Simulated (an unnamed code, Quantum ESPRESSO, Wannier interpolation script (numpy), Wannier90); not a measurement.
# Spin Hall response of Cr, part 2 of 2

Aim: the intrinsic spin Hall conductivity of Cr and its change with filling.

Quantum ESPRESSO and Wannier90; PBE, plane waves, spinors with spin–orbit coupling; Wannier interpolation.

So far. Step 2 (Self-consistent run): The moments are lost.

## Step 7: Sums over the zone

Level of this step: Wannier interpolation of PBE plane-wave DFT on spinors with spin-orbit coupling, PseudoDojo norm-conserving fully relativistic potentials; rigid bands, intrinsic parts; majority spin along the axis (Wannier interpolation script (numpy)).

The spin Berry curvature peaks sharply where spin–orbit coupling splits states near the Fermi energy, so the sum is repeated on finer meshes, and a temperature smooths the occupation step.

A script takes Wannier90's subspace and gauge as they are, with no iterations of its own, and reads the exact spin matrices. Pairs of states closer than 0.02 eV are damped in the spin and orbital sums (the key broadening serves the optics alone). Meshes are rounded to multiples of the Wannier mesh, and the results are averaged over the point group, which imposes its zeros and equalities. The key l_leaves_out drops the listed p shells from the orbital operator. Vectors are given as (σ_yz, σ_zx, σ_xy). The axis is that of the majority spin, which the programs print as a positive magnetization (up less down electrons); the magnetic moment of electrons points against their spin, so papers that count along it give the other sign.

The input, berry.in:

```
seed = w
model = wannier90
reduce_mesh = true
fermi_energy = 18.93237
temperature = 300
threads = 2
electrons = 6
meshes = 42 42 42  84 84 84  126 126 126
outer_window = 10.83 69.52
frozen_window = 10.83 21.93
l_leaves_out = 2  # p shells of the metals
broadening = 0.05
```

Started as:

```
$ python berry.py berry.in
```

Log:

```text
Wannier interpolation of Berry-phase quantities

 bands 38, functions 18, k-points 343 (7 7 7), neighbours 12
 states in the outer window: 30 to 36; frozen: 10 to 12
 subspace: Omega_I = 11.1767 A^2 [...]; least singular value of the projections 1.70e-01; [...]; share on the trial orbitals 0.9933
 total spread 19.8756 A^2
   n      centre (A)                     spread (A^2)
   1    0.0000    0.0000    0.0000     1.7576
   2    0.0000    0.0000    0.0000     1.7576
   3    0.0000    0.0000    0.0000     1.6979
   4    0.0000    0.0000    0.0000     1.6979
   5    0.0000    0.0000    0.0000     1.6979
   6    0.0000    0.0000    0.0000     1.6979
[...]
sums are averaged over 96 operations of the point group (48 with time reversal)
 Fermi level of the model for 6 electrons at 300 K: 18.8922 eV (-40 meV from the typed one)
 model ready after 6 s

 anomalous Hall conductivity at the Fermi level (S/cm)
   mesh            T = 0: yz          zx          xy    |  T: yz          zx          xy       seconds   points summed
   42   42   42          0.0         0.0         0.0  |         0.0         0.0         0.0      18.3     74088
   84   84   84          0.0         0.0         0.0  |         0.0         0.0         0.0       6.5     24696
  126  126  126          0.0         0.0         0.0  |         0.0         0.0         0.0      17.2     66885
 mesh 42 42 42: spin Hall z:xy x:yz y:zx    -163.5    -163.5    -163.5; orbital    3655.8    3655.8    3655.8; Nernst   0.000   0.000   0.000
 mesh 84 84 84: spin Hall z:xy x:yz y:zx    -160.6    -160.6    -160.6; orbital    3656.6    3656.6    3656.6; Nernst   0.000   0.000   0.000
 mesh 126 126 126: spin Hall z:xy x:yz y:zx    -161.0    -161.0    -161.0; orbital    3656.4    3656.4    3656.4; Nernst   0.000   0.000   0.000
 largest part removed by the averaging on the shifted mesh 42 42 42 (noise of model and mesh): ahc 0, shc 6, ohc 31

 at the Fermi level, T = 300 K: states below 6.000, density of states 0.673 /eV a cell
[...]
plasma energies xx yy zz (eV):    6.534    6.534    6.534
[...]
spin Hall conductivity ((hbar/e) S/cm); rows current, columns field
   x         0.0        0.0        0.0
             0.0        0.0     -161.0
             0.0      161.0        0.0
   y         0.0        0.0      161.0
             0.0        0.0        0.0
          -161.0        0.0        0.0
   z         0.0     -161.0        0.0
           161.0        0.0        0.0
             0.0        0.0        0.0
 orbital (atom-centred) Hall conductivity ((hbar/e) S/cm); rows current, columns field
   x         0.0        0.0        0.0
             0.0        0.0     3656.4
             0.0    -3656.4        0.0
   y         0.0        0.0    -3656.4
             0.0        0.0        0.0
          3656.4        0.0        0.0
   z         0.0     3656.4        0.0
         -3656.4        0.0        0.0
             0.0        0.0        0.0
[...]
done after 48 s
```

Wall time 49 s (2 threads of Arm Neoverse V2, shared host); peak memory 0.49 GiB.

The model could not be held against a path, so its sums are not taken as properties.

Read from the output:

```
least singular value of the projections : 0.1701
```

## Step 8: Spin Hall conductivity by postw90

postw90 gives one component by its own formula, as a check of size and sign.

The input, w.win:

```
(the same file with)
berry = true
berry_task = shc
shc_method = qiao
berry_kmesh = 21 21 21
shc_alpha = 1
shc_beta = 2
shc_gamma = 3
kubo_adpt_smr = false
kubo_smr_fixed_en_width = 0.1
fermi_energy_min = 17.9324
fermi_energy_max = 19.9324
fermi_energy_step = 0.1
```

Started as:

```
$ OMP_NUM_THREADS=1 mpirun -n 2 postw90.x w > shc.out
```

Log:

```text
[excerpt: banners, tables of k-points and intermediate centres left out]
                                    SYSTEM
                                    ------
                              Lattice Vectors (Ang)
                    a_1    -1.441950   1.441950   1.441950
                    a_2     1.441950  -1.441950   1.441950
                    a_3     1.441950   1.441950  -1.441950
                   Unit Cell Volume:      11.99252  (Ang^3)
                        Reciprocal-Space Vectors (Ang^-1)
                    b_1    -0.000000   2.178711   2.178711
                    b_2     2.178711  -0.000000   2.178711
                    b_3     2.178711   2.178711  -0.000000
 *----------------------------------------------------------------------------*
 |   Site       Fractional Coordinate          Cartesian Coordinate (Ang)     |
 +----------------------------------------------------------------------------+
 | cr   1   0.00000   0.00000   0.00000   |    0.00000   0.00000   0.00000    |
 *----------------------------------------------------------------------------*
 *-------------------------------- POSTW90 -----------------------------------*
 |  Number of Wannier Functions               :                18             |
 |  Number of electrons per state             :                 1             |
 |  Scissor shift applied to conduction bands :             0.000             |
 |  Number of valence bands                   :       not defined             |
 |  Fermi energy     :      21 steps from   17.932 to   19.932 eV             |
 |  Output verbosity (1=low, 5=high)          :                 1             |
 |  Timing Level (1=low, 5=high)              :                 1             |
 |  Optimisation (0=memory, 3=speed)          :                 3             |
[... cut ...]
 +----------------------------------------------------------------------------+
 | Completeness relation is fully satisfied [Eq. (B1), PRB 56, 12847 (1997)]  |
 +----------------------------------------------------------------------------+
 |                  b_k Vectors (Ang^-1) and Weights (Ang^2)                  |
 |                  ----------------------------------------                  |
 |            No.         b_k(x)      b_k(y)      b_k(z)        w_b           |
 |            ---        --------------------------------     --------        |
 +----------------------------------------------------------------------------+
 |                           b_k Directions (Ang^-1)                          |
 |                           -----------------------                          |
 |            No.           x           y           z                         |
 |            ---        --------------------------------                     |
 +----------------------------------------------------------------------------+
 Reading restart information from file w.chk :
 written on   at 19:40:35 ... done
 Reading overlaps from w.mmn in get_AA_R
 Reading spin matrices from w.spn in get_SS_R : Created
 Reading spin matrices from w.spn in get_SHC_R : Created
 Reading overlaps from w.mmn in get_SHC_R
 Properties calculated in module  b e r r y
   * Spin Hall Conductivity
     Qiao's SHC (Phys.Rev.B 98.214402)
     Fermi energy scan
 Calculation started
 Interpolation grid: 21 21 21
 Using fixed smearing
       fixed smearing width    0.100 eV
 Output data files related to Spin Hall conductivity:
   * w-shc-fermiscan.dat
 All done: postw90 exiting
```

T = 0 K, mesh [21, 21, 21]. Spin Hall conductivity, z:xy against shift of the Fermi energy, zero at the Fermi energy typed for the model:

| shift of the Fermi energy (eV) | spin Hall conductivity, z:xy ((hbar/e) S/cm) |
| --- | --- |
| -1.000 | -152 |
| -0.900 | -170 |
| -0.800 | -350 |
| -0.700 | -171 |
| -0.600 | -177 |
| -0.500 | -151 |
| -0.400 | -183 |
| -0.300 | -197 |
| -0.200 | -134 |
| -0.100 | -153 |
| 0.000 | -97.8 |
| 0.100 | -198 |
| 0.200 | -116 |
| 0.300 | -152 |
| 0.400 | -80.6 |
| 0.500 | -67 |
| 0.600 | -45.5 |
| 0.700 | -188 |
| 0.800 | -181 |
| 0.900 | 23.7 |
| 1.000 | 220 |

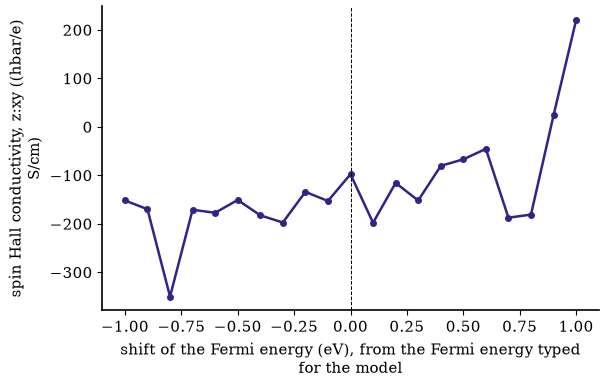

Spin Hall conductivity, z:xy against shift of the Fermi energy.

The scan is centred on the Fermi energy typed for the model. At zero temperature and on this coarse mesh it is a rough check.

## Step 9: Outcome

```yaml
hall_conductivities: none obtained
```

What this shows: No Hall value is taken from this chain: the model could not be checked on a path, as told above.

[Logs and program files are shortened in this print: banners, set-up blocks, solver, clock and traceback lines can be left out without a mark of their own.]

[Logs are printed without paths, hosts, clocks, repeated set-up lines and the standing remarks that a program may print on its own settings, such as how far it seeks lower states.]

[Hosts, paths, dates, database ids (printed as entryN), source tags and the programs' standing remarks are cut or masked in the printed files.]

[Where a cell is said to come from a database of computed structures, the database is the Materials Project.]

[Lattice constants of own cells that a recipe calls measured were typed without a cited source.]

[This study's Quantum ESPRESSO runs used version 7.5.]
